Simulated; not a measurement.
# CoGe (quartet): PBE, BLYP, r2SCAN, B97M-V, PBE0 over vertical spin and charge gaps, def2-QZVPP

How well do these functionals follow the top wave-function level for CoGe (quartet) over vertical spin and charge gaps?

Computed with an electronic-structure code, Gaussian basis. Level: def2-QZVPP, all electrons in the functionals.

The runs, in order: PBE, BLYP, r2SCAN, B97M-V, PBE0, at charge 0, quartet; charge 0, doublet; charge 0, sextet; charge 1, triplet; charge 1, quintet.

10 further runs of the same task are left out: 1 that didn't finish, 9 set aside as unsound or not needed.

**1. The system**

The geometry is a PBE0/def2-TZVP stationary point (not a proven minimum). No spin-orbit coupling is included. The filled d shell of Ge may be among the frozen orbitals whatever the setting's name suggests; the logs give the count.

2 atoms, charge 0, spin multiplicity 4.

Atoms are counted from 1 here; the program's logs count them from 0.

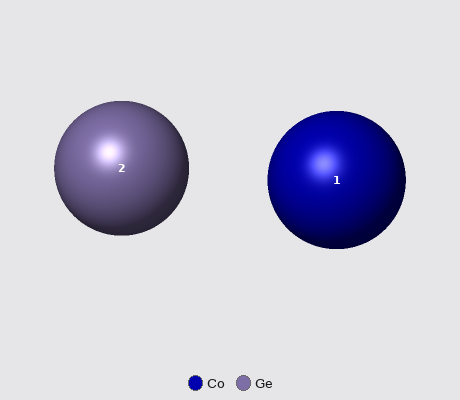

The geometry (cobalt blue, germanium purple); atoms are numbered from 1 in the order of the file.

No dispersion term is added; B97M-V holds VV10 nonlocal correlation.

The geometry shown and the zero of energy belong to the point charge 0, quartet. The yardstick, RCCSD(T), and other wave-function levels (R restricted, U unrestricted, valence and pair active spaces) come from earlier runs.

**2. PBE, charge 0, quartet**

in.yaml

```yaml
crystal:
  periodic: [false, false, false]
  atoms:
    - {symbol: Co, position_ang: [0.000000, 0.000000, 0.000000]}
    - {symbol: Ge, position_ang: [0.000000, 0.000000, 2.312000]}
basis:
  gaussian: {orbitals: "def2-QZVPP.json"}
magnetization: {spin_polarized: true, initial_magnetization: 3}
hamiltonian: {xc: {name: PBE}}
output: {orbitals: {seedname: orbitals}}
```

The run is started by

```bash
$ dft run in.yaml --threads 2 --pin off --events-out ev --progress --plain --max-ram 24576MiB --backend cuda --devices 0, --max-vram 18GiB
```

Standard output:

```text
Functional definition: PBE
  name "PBE"
  cite "Perdew, Burke & Ernzerhof, Phys. Rev. Lett. 77, 3865 (1996) doi:10.1103/PhysRevLett.77.3865"
  parent pbe
  parameter kappa = 0.804
  parameter beta = 0.06672455060314922
  exchange = pbe_x(kappa = kappa, mu = beta*pi^2/3)
  correlation = pbe_c(beta = beta)
1037 factors; their error is unknown
mean field evaluation 1: about -94109.6155 eV, gradient 9.5e1 eV
mean field evaluation 2: about -93471.0325 eV, gradient 3.0e2 eV
mean field evaluation 4: about -94102.7914 eV, gradient 8.7e1 eV
mean field evaluation 8: about -94131.2799 eV, gradient 3.2e-1 eV
mean field evaluation 16: about -94131.2842 eV, gradient 2.7e-1 eV
mean field evaluation 32: about -94109.6155 eV, gradient 9.5e1 eV
mean field evaluation 64: about -94131.2857 eV, gradient 3.8e-2 eV
mean field evaluation 96: about -94131.2849 eV, gradient 6.5e-2 eV
mean field evaluation 128: about -94131.2742 eV, gradient 4.4e-1 eV
mean field evaluation 160: about -94130.5396 eV, gradient 1.2e1 eV
mean field evaluation 192: about -94129.6181 eV, gradient 8.5e0 eV
mean field evaluation 224: about -94130.7358 eV, gradient 2.2e0 eV
mean field -94131.28510699 eV, -3459.2609232052 hartree, gradient 3.4e-6 eV, S^2 3.845076; 16 other end points of the search recorded, 0 dependent functions left out
reference -94131.28514425 eV, -3459.2609245744 hartree; 31, 28 occupied and 158, 161 virtual orbitals, 1037 factors
Total energy: -94131.28514425 eV, -3459.2609245744 hartree
```

Wall time 37 s (1 × H100 (card shared with other runs) with 2 threads of AMD EPYC 7R13, shared host); peak host memory 0.86 GiB.

From the report: ⟨S²⟩ of the determinant 3.845 (pure quartet: 3.75).

**3. PBE, charge 0, doublet**

in.yaml, as its differences from that of step 2:

```diff
@@ -7,3 +7,3 @@
   gaussian: {orbitals: "def2-QZVPP.json"}
-magnetization: {spin_polarized: true, initial_magnetization: 3}
+magnetization: {spin_polarized: true, initial_magnetization: 1}
 hamiltonian: {xc: {name: PBE}}
```

The command is unchanged.

Standard output, shortened:

```text
Functional definition: PBE
  name "PBE"
  cite "Perdew, Burke & Ernzerhof, Phys. Rev. Lett. 77, 3865 (1996) doi:10.1103/PhysRevLett.77.3865"
  parent pbe
[...]
1037 factors; their error is unknown
[...]
mean field -94131.74356106 eV, -3459.2777710815 hartree, gradient 6.9e-6 eV, S^2 1.457333; 19 other end points of the search recorded, 0 dependent functions left out
reference -94131.74359523 eV, -3459.2777723373 hartree; 30, 29 occupied and 159, 160 virtual orbitals, 1037 factors
Total energy: -94131.74359523 eV, -3459.2777723373 hartree
```

Wall time 18 s (1 × H100 (card shared with other runs) with 2 threads of AMD EPYC 7R13, shared host); peak host memory 0.9 GiB.

From the report: ⟨S²⟩ of the determinant 1.457 (pure doublet: 0.75). The determinant is far from a pure spin state, so its energy mixes those of several spin states (harmless only where they are near-degenerate, as at dissociation).

From charge 0, quartet: -44.2 kJ/mol.

**4. PBE, charge 0, sextet**

in.yaml, as its differences from that of step 3:

```diff
@@ -7,3 +7,3 @@
   gaussian: {orbitals: "def2-QZVPP.json"}
-magnetization: {spin_polarized: true, initial_magnetization: 1}
+magnetization: {spin_polarized: true, initial_magnetization: 5}
 hamiltonian: {xc: {name: PBE}}
```

Launched as before.

Standard output, shortened:

```text
Functional definition: PBE
  name "PBE"
  cite "Perdew, Burke & Ernzerhof, Phys. Rev. Lett. 77, 3865 (1996) doi:10.1103/PhysRevLett.77.3865"
  parent pbe
[...]
1037 factors; their error is unknown
[...]
mean field -94130.36972304 eV, -3459.2272834656 hartree, gradient 9.4e-6 eV, S^2 8.753107; 5 other end points of the search recorded, 0 dependent functions left out
reference -94130.36976452 eV, -3459.2272849900 hartree; 32, 27 occupied and 157, 162 virtual orbitals, 1037 factors
Total energy: -94130.36976452 eV, -3459.2272849900 hartree
```

Run time: 26 s. Hardware: 1 × H100 (card shared with other runs) with 2 threads of AMD EPYC 7R13, shared host; peak host memory 0.84 GiB.

From the report: ⟨S²⟩ of the determinant 8.753 (pure sextet: 8.75).

From charge 0, quartet: +88.3 kJ/mol.

**5. PBE, charge 1, triplet**

in.yaml, as its differences from that of step 4:

```diff
@@ -7,3 +7,4 @@
   gaussian: {orbitals: "def2-QZVPP.json"}
-magnetization: {spin_polarized: true, initial_magnetization: 5}
+total_charge: 1
+magnetization: {spin_polarized: true, initial_magnetization: 2}
 hamiltonian: {xc: {name: PBE}}
```

Launched as before.

Standard output, shortened:

```text
Functional definition: PBE
  name "PBE"
  cite "Perdew, Burke & Ernzerhof, Phys. Rev. Lett. 77, 3865 (1996) doi:10.1103/PhysRevLett.77.3865"
  parent pbe
[...]
1037 factors; their error is unknown
[...]
mean field -94124.65635826 eV, -3459.0173211826 hartree, gradient 1.8e-5 eV, S^2 2.157169; 8 other end points of the search recorded, 0 dependent functions left out
reference -94124.65639763 eV, -3459.0173226292 hartree; 30, 28 occupied and 159, 161 virtual orbitals, 1037 factors
Total energy: -94124.65639763 eV, -3459.0173226292 hartree
```

Wall time 27 s (1 × H100 (card shared with other runs) with 2 threads of AMD EPYC 7R13, shared host); peak host memory 0.86 GiB.

From the report: ⟨S²⟩ of the determinant 2.157 (pure triplet: 2.00).

From charge 0, quartet: +639.6 kJ/mol.

**6. PBE, charge 1, quintet**

in.yaml, as its differences from that of step 5:

```diff
@@ -8,3 +8,3 @@
 total_charge: 1
-magnetization: {spin_polarized: true, initial_magnetization: 2}
+magnetization: {spin_polarized: true, initial_magnetization: 4}
 hamiltonian: {xc: {name: PBE}}
```

Launched as before.

Standard output, shortened:

```text
Functional definition: PBE
  name "PBE"
  cite "Perdew, Burke & Ernzerhof, Phys. Rev. Lett. 77, 3865 (1996) doi:10.1103/PhysRevLett.77.3865"
  parent pbe
[...]
1037 factors; their error is unknown
[...]
mean field -94123.41616644 eV, -3458.9717449738 hartree, gradient 6.1e-6 eV, S^2 6.008536; 21 other end points of the search recorded, 0 dependent functions left out
reference -94123.41620789 eV, -3458.9717464971 hartree; 31, 27 occupied and 158, 162 virtual orbitals, 1037 factors
Total energy: -94123.41620789 eV, -3458.9717464971 hartree
```

Run time: 28 s. Hardware: 1 × H100 (card shared with other runs) with 2 threads of AMD EPYC 7R13, shared host; peak host memory 0.86 GiB.

From the report: ⟨S²⟩ of the determinant 6.009 (pure quintet: 6.00).

From charge 0, quartet: +759.2 kJ/mol.

**7. BLYP, charge 0, quartet**

in.yaml

```yaml
crystal:
  periodic: [false, false, false]
  atoms:
    - {symbol: Co, position_ang: [0.000000, 0.000000, 0.000000]}
    - {symbol: Ge, position_ang: [0.000000, 0.000000, 2.312000]}
basis:
  gaussian: {orbitals: "def2-QZVPP.json"}
magnetization: {spin_polarized: true, initial_magnetization: 3}
hamiltonian: {xc: {name: BLYP}}
```

The command is unchanged.

Standard output, shortened:

```text
Functional definition: BLYP
  name "BLYP"
  cite "Becke, Phys. Rev. A 38, 3098 (1988) doi:10.1103/PhysRevA.38.3098"
  cite "Lee, Yang & Parr, Phys. Rev. B 37, 785 (1988) doi:10.1103/PhysRevB.37.785"
[...]
1037 factors; their error is unknown
[...]
mean field -94150.32207346 eV, -3459.9605188193 hartree, gradient 2.5e-6 eV, S^2 3.827947; 16 other end points of the search recorded, 0 dependent functions left out
reference -94150.32231461 eV, -3459.9605276812 hartree; 31, 28 occupied and 158, 161 virtual orbitals, 1037 factors
Total energy: -94150.32231461 eV, -3459.9605276812 hartree
```

It took 37 s on 1 × H100 (card shared with other runs) with 2 threads of AMD EPYC 7R13, shared host; peak host memory 0.86 GiB.

From the report: ⟨S²⟩ of the determinant 3.828 (pure quartet: 3.75).

**8. BLYP, charge 0, doublet**

in.yaml, as its differences from that of step 7:

```diff
@@ -7,3 +7,3 @@
   gaussian: {orbitals: "def2-QZVPP.json"}
-magnetization: {spin_polarized: true, initial_magnetization: 3}
+magnetization: {spin_polarized: true, initial_magnetization: 1}
 hamiltonian: {xc: {name: BLYP}}
```

Same command.

Standard output, shortened:

```text
Functional definition: BLYP
  name "BLYP"
  cite "Becke, Phys. Rev. A 38, 3098 (1988) doi:10.1103/PhysRevA.38.3098"
  cite "Lee, Yang & Parr, Phys. Rev. B 37, 785 (1988) doi:10.1103/PhysRevB.37.785"
[...]
1037 factors; their error is unknown
[...]
mean field -94150.82719639 eV, -3459.9790817445 hartree, gradient 1.1e-5 eV, S^2 1.351528; 18 other end points of the search recorded, 0 dependent functions left out
reference -94150.82743264 eV, -3459.9790904264 hartree; 30, 29 occupied and 159, 160 virtual orbitals, 1037 factors
Total energy: -94150.82743264 eV, -3459.9790904264 hartree
```

Run time: 25 s. Hardware: 1 × H100 (card shared with other runs) with 2 threads of AMD EPYC 7R13, shared host; peak host memory 0.89 GiB.

From the report: ⟨S²⟩ of the determinant 1.352 (pure doublet: 0.75). The determinant is far from a pure spin state, so its energy mixes those of several spin states (harmless only where they are near-degenerate, as at dissociation).

From charge 0, quartet: -48.7 kJ/mol.

**9. BLYP, charge 0, sextet**

in.yaml, as its differences from that of step 8:

```diff
@@ -7,3 +7,3 @@
   gaussian: {orbitals: "def2-QZVPP.json"}
-magnetization: {spin_polarized: true, initial_magnetization: 1}
+magnetization: {spin_polarized: true, initial_magnetization: 5}
 hamiltonian: {xc: {name: BLYP}}
```

Launched as before.

Standard output, shortened:

```text
Functional definition: BLYP
  name "BLYP"
  cite "Becke, Phys. Rev. A 38, 3098 (1988) doi:10.1103/PhysRevA.38.3098"
  cite "Lee, Yang & Parr, Phys. Rev. B 37, 785 (1988) doi:10.1103/PhysRevB.37.785"
[...]
1037 factors; their error is unknown
[...]
mean field -94149.21974488 eV, -3459.9200089911 hartree, gradient 1.0e-5 eV, S^2 8.753955; 8 other end points of the search recorded, 0 dependent functions left out
reference -94149.21998819 eV, -3459.9200179325 hartree; 32, 27 occupied and 157, 162 virtual orbitals, 1037 factors
Total energy: -94149.21998819 eV, -3459.9200179325 hartree
```

Wall time 32 s (1 × H100 (card shared with other runs) with 2 threads of AMD EPYC 7R13, shared host); peak host memory 0.83 GiB.

From the report: ⟨S²⟩ of the determinant 8.754 (pure sextet: 8.75).

From charge 0, quartet: +106.4 kJ/mol.

**10. BLYP, charge 1, triplet**

in.yaml, as its differences from that of step 9:

```diff
@@ -7,3 +7,4 @@
   gaussian: {orbitals: "def2-QZVPP.json"}
-magnetization: {spin_polarized: true, initial_magnetization: 5}
+total_charge: 1
+magnetization: {spin_polarized: true, initial_magnetization: 2}
 hamiltonian: {xc: {name: BLYP}}
```

Launched as before.

Standard output, shortened:

```text
Functional definition: BLYP
  name "BLYP"
  cite "Becke, Phys. Rev. A 38, 3098 (1988) doi:10.1103/PhysRevA.38.3098"
  cite "Lee, Yang & Parr, Phys. Rev. B 37, 785 (1988) doi:10.1103/PhysRevB.37.785"
[...]
1037 factors; their error is unknown
[...]
mean field -94143.81392923 eV, -3459.7213489300 hartree, gradient 2.3e-5 eV, S^2 2.134314; 10 other end points of the search recorded, 0 dependent functions left out
reference -94143.81419115 eV, -3459.7213585555 hartree; 30, 28 occupied and 159, 161 virtual orbitals, 1037 factors
Total energy: -94143.81419115 eV, -3459.7213585555 hartree
```

It took 18 s on 1 × H100 (card shared with other runs) with 2 threads of AMD EPYC 7R13, shared host; peak host memory 0.86 GiB.

From the report: ⟨S²⟩ of the determinant 2.134 (pure triplet: 2.00).

From charge 0, quartet: +627.9 kJ/mol.

**11. BLYP, charge 1, quintet**

in.yaml, as its differences from that of step 10:

```diff
@@ -8,3 +8,3 @@
 total_charge: 1
-magnetization: {spin_polarized: true, initial_magnetization: 2}
+magnetization: {spin_polarized: true, initial_magnetization: 4}
 hamiltonian: {xc: {name: BLYP}}
```

The command is unchanged.

Standard output, shortened:

```text
Functional definition: BLYP
  name "BLYP"
  cite "Becke, Phys. Rev. A 38, 3098 (1988) doi:10.1103/PhysRevA.38.3098"
  cite "Lee, Yang & Parr, Phys. Rev. B 37, 785 (1988) doi:10.1103/PhysRevB.37.785"
[...]
1037 factors; their error is unknown
[...]
mean field -94142.47335512 eV, -3459.6720837402 hartree, gradient 7.5e-6 eV, S^2 6.009728; 13 other end points of the search recorded, 0 dependent functions left out
reference -94142.47361675 eV, -3459.6720933549 hartree; 31, 27 occupied and 158, 162 virtual orbitals, 1037 factors
Total energy: -94142.47361675 eV, -3459.6720933549 hartree
```

Wall time 22 s (1 × H100 (card shared with other runs) with 2 threads of AMD EPYC 7R13, shared host); peak host memory 0.83 GiB.

From the report: ⟨S²⟩ of the determinant 6.010 (pure quintet: 6.00).

From charge 0, quartet: +757.3 kJ/mol.

**12. r2SCAN, charge 0, quartet**

in.yaml

```yaml
crystal:
  periodic: [false, false, false]
  atoms:
    - {symbol: Co, position_ang: [0.000000, 0.000000, 0.000000]}
    - {symbol: Ge, position_ang: [0.000000, 0.000000, 2.312000]}
basis:
  gaussian: {orbitals: "def2-QZVPP.json"}
magnetization: {spin_polarized: true, initial_magnetization: 3}
hamiltonian: {xc: {name: r2SCAN}}
```

Launched as before.

Standard output, shortened:

```text
Functional definition: r2SCAN
  name "r2SCAN"
  cite "Furness, Kaplan, Ning, Perdew & Sun, J. Phys. Chem. Lett. 11, 8208 (2020) doi:10.1021/acs.jpclett.0c02405"
  cite "Furness, Kaplan, Ning, Perdew & Sun, J. Phys. Chem. Lett. 11, 9248 (2020) doi:10.1021/acs.jpclett.0c03077"
  parent r2scan
[...]
1037 factors; their error is unknown
[...]
mean field -94145.16203804 eV, -3459.7708910150 hartree, gradient 2.4e-6 eV, S^2 3.979985; 11 other end points of the search recorded, 0 dependent functions left out
reference -94145.16205851 eV, -3459.7708917674 hartree; 31, 28 occupied and 158, 161 virtual orbitals, 1037 factors
Total energy: -94145.16205851 eV, -3459.7708917674 hartree
```

Run time: 16 s. Hardware: 1 × H100 (card shared with other runs) with 2 threads of AMD EPYC 7R13, shared host; peak host memory 0.88 GiB.

From the report: ⟨S²⟩ of the determinant 3.980 (pure quartet: 3.75).

**13. r2SCAN, charge 0, doublet**

in.yaml, as its differences from that of step 12:

```diff
@@ -7,3 +7,3 @@
   gaussian: {orbitals: "def2-QZVPP.json"}
-magnetization: {spin_polarized: true, initial_magnetization: 3}
+magnetization: {spin_polarized: true, initial_magnetization: 1}
 hamiltonian: {xc: {name: r2SCAN}}
```

Launched as before.

Standard output, shortened:

```text
Functional definition: r2SCAN
  name "r2SCAN"
  cite "Furness, Kaplan, Ning, Perdew & Sun, J. Phys. Chem. Lett. 11, 8208 (2020) doi:10.1021/acs.jpclett.0c02405"
  cite "Furness, Kaplan, Ning, Perdew & Sun, J. Phys. Chem. Lett. 11, 9248 (2020) doi:10.1021/acs.jpclett.0c03077"
  parent r2scan
[...]
1037 factors; their error is unknown
[...]
mean field -94145.43280281 eV, -3459.7808414370 hartree, gradient 5.3e-6 eV, S^2 1.870970; 24 other end points of the search recorded, 0 dependent functions left out
reference -94145.43282249 eV, -3459.7808421600 hartree; 30, 29 occupied and 159, 160 virtual orbitals, 1037 factors
Total energy: -94145.43282249 eV, -3459.7808421600 hartree
```

Run time: 45 s. Hardware: 1 × H100 (card shared with other runs) with 2 threads of AMD EPYC 7R13, shared host; peak host memory 0.89 GiB.

From the report: ⟨S²⟩ of the determinant 1.871 (pure doublet: 0.75). The determinant is far from a pure spin state, so its energy mixes those of several spin states (harmless only where they are near-degenerate, as at dissociation).

From charge 0, quartet: -26.1 kJ/mol.

**14. r2SCAN, charge 0, sextet**

in.yaml, as its differences from that of step 13:

```diff
@@ -7,3 +7,3 @@
   gaussian: {orbitals: "def2-QZVPP.json"}
-magnetization: {spin_polarized: true, initial_magnetization: 1}
+magnetization: {spin_polarized: true, initial_magnetization: 5}
 hamiltonian: {xc: {name: r2SCAN}}
```

Same command.

Standard output, shortened:

```text
Functional definition: r2SCAN
  name "r2SCAN"
  cite "Furness, Kaplan, Ning, Perdew & Sun, J. Phys. Chem. Lett. 11, 8208 (2020) doi:10.1021/acs.jpclett.0c02405"
  cite "Furness, Kaplan, Ning, Perdew & Sun, J. Phys. Chem. Lett. 11, 9248 (2020) doi:10.1021/acs.jpclett.0c03077"
  parent r2scan
[...]
1037 factors; their error is unknown
[...]
mean field -94144.55868114 eV, -3459.7487180580 hartree, gradient 3.1e-6 eV, S^2 8.757877; 16 other end points of the search recorded, 0 dependent functions left out
reference -94144.55870231 eV, -3459.7487188359 hartree; 32, 27 occupied and 157, 162 virtual orbitals, 1037 factors
Total energy: -94144.55870231 eV, -3459.7487188359 hartree
```

It took 35 s on 1 × H100 (card shared with other runs) with 2 threads of AMD EPYC 7R13, shared host; peak host memory 0.87 GiB.

From the report: ⟨S²⟩ of the determinant 8.758 (pure sextet: 8.75).

From charge 0, quartet: +58.2 kJ/mol.

**15. r2SCAN, charge 1, triplet**

in.yaml, as its differences from that of step 14:

```diff
@@ -7,3 +7,4 @@
   gaussian: {orbitals: "def2-QZVPP.json"}
-magnetization: {spin_polarized: true, initial_magnetization: 5}
+total_charge: 1
+magnetization: {spin_polarized: true, initial_magnetization: 2}
 hamiltonian: {xc: {name: r2SCAN}}
```

Launched as before.

Standard output, shortened:

```text
Functional definition: r2SCAN
  name "r2SCAN"
  cite "Furness, Kaplan, Ning, Perdew & Sun, J. Phys. Chem. Lett. 11, 8208 (2020) doi:10.1021/acs.jpclett.0c02405"
  cite "Furness, Kaplan, Ning, Perdew & Sun, J. Phys. Chem. Lett. 11, 9248 (2020) doi:10.1021/acs.jpclett.0c03077"
  parent r2scan
[...]
1037 factors; their error is unknown
[...]
mean field -94138.33028099 eV, -3459.5198285742 hartree, gradient 2.4e-6 eV, S^2 2.170969; 10 other end points of the search recorded, 0 dependent functions left out
reference -94138.33029790 eV, -3459.5198291959 hartree; 30, 28 occupied and 159, 161 virtual orbitals, 1037 factors
Total energy: -94138.33029790 eV, -3459.5198291959 hartree
```

It took 19 s on 1 × H100 (card shared with other runs) with 2 threads of AMD EPYC 7R13, shared host; peak host memory 0.87 GiB.

From the report: ⟨S²⟩ of the determinant 2.171 (pure triplet: 2.00).

From charge 0, quartet: +659.2 kJ/mol.

**16. r2SCAN, charge 1, quintet**

in.yaml, as its differences from that of step 15:

```diff
@@ -8,3 +8,3 @@
 total_charge: 1
-magnetization: {spin_polarized: true, initial_magnetization: 2}
+magnetization: {spin_polarized: true, initial_magnetization: 4}
 hamiltonian: {xc: {name: r2SCAN}}
```

The command is unchanged.

Standard output, shortened:

```text
Functional definition: r2SCAN
  name "r2SCAN"
  cite "Furness, Kaplan, Ning, Perdew & Sun, J. Phys. Chem. Lett. 11, 8208 (2020) doi:10.1021/acs.jpclett.0c02405"
  cite "Furness, Kaplan, Ning, Perdew & Sun, J. Phys. Chem. Lett. 11, 9248 (2020) doi:10.1021/acs.jpclett.0c03077"
  parent r2scan
[...]
1037 factors; their error is unknown
[...]
mean field -94137.51226743 eV, -3459.4897671306 hartree, gradient 1.7e-6 eV, S^2 6.015239; 16 other end points of the search recorded, 0 dependent functions left out
reference -94137.51228390 eV, -3459.4897677358 hartree; 31, 27 occupied and 158, 162 virtual orbitals, 1037 factors
Total energy: -94137.51228390 eV, -3459.4897677358 hartree
```

Run time: 24 s. Hardware: 1 × H100 (card shared with other runs) with 2 threads of AMD EPYC 7R13, shared host; peak host memory 0.87 GiB.

From the report: ⟨S²⟩ of the determinant 6.015 (pure quintet: 6.00).

From charge 0, quartet: +738.1 kJ/mol.

**17. B97M-V, charge 0, quartet**

in.yaml

```yaml
crystal:
  periodic: [false, false, false]
  atoms:
    - {symbol: Co, position_ang: [0.000000, 0.000000, 0.000000]}
    - {symbol: Ge, position_ang: [0.000000, 0.000000, 2.312000]}
basis:
  gaussian: {orbitals: "def2-QZVPP.json"}
magnetization: {spin_polarized: true, initial_magnetization: 3}
hamiltonian: {xc: {name: B97M-V}}
```

The command is unchanged.

Standard output, shortened:

```text
Functional definition: B97M-V
  name "B97M-V"
  cite "Mardirossian & Head-Gordon, J. Chem. Phys. 142, 074111 (2015) doi:10.1063/1.4907719"
  cite "Becke, J. Chem. Phys. 107, 8554 (1997) doi:10.1063/1.475007"
  cite "Vydrov & Van Voorhis, J. Chem. Phys. 133, 244103 (2010) doi:10.1063/1.3521275"
  # Of w^i u^j: cxij and so on, Table III.
[...]
  gx(w, u) = cx00 + cx01*u + cx02*u^2 + (cx10 + cx11*u)*w
  gss(w, u) = css00 + css02*u^2 + css10*w + (css32*w^3 + css42*w^4)*u^2
  gos(w, u) = cos00 + cos01*u + cos03*u^3 + cos10*w + cos32*w^3*u^2
[...]
      + integral(e_c_pw_mod_opposite_spin*gos(b97_w_opposite, b97_u_opposite)) + vv10(b, c)
1037 factors; their error is unknown
[...]
mean field -94126.83741630 eV, -3459.0974735873 hartree, gradient 7.0e-6 eV, S^2 3.896239; 11 other end points of the search recorded, 0 dependent functions left out
reference -94126.83747046 eV, -3459.0974755774 hartree; 31, 28 occupied and 158, 161 virtual orbitals, 1037 factors
Total energy: -94126.83747046 eV, -3459.0974755774 hartree
```

Wall time 17 s (1 × H100 (card shared with other runs) with 2 threads of AMD EPYC 7R13, shared host); peak host memory 0.95 GiB.

From the report: ⟨S²⟩ of the determinant 3.896 (pure quartet: 3.75).

(Continued in part 2 of 2.)
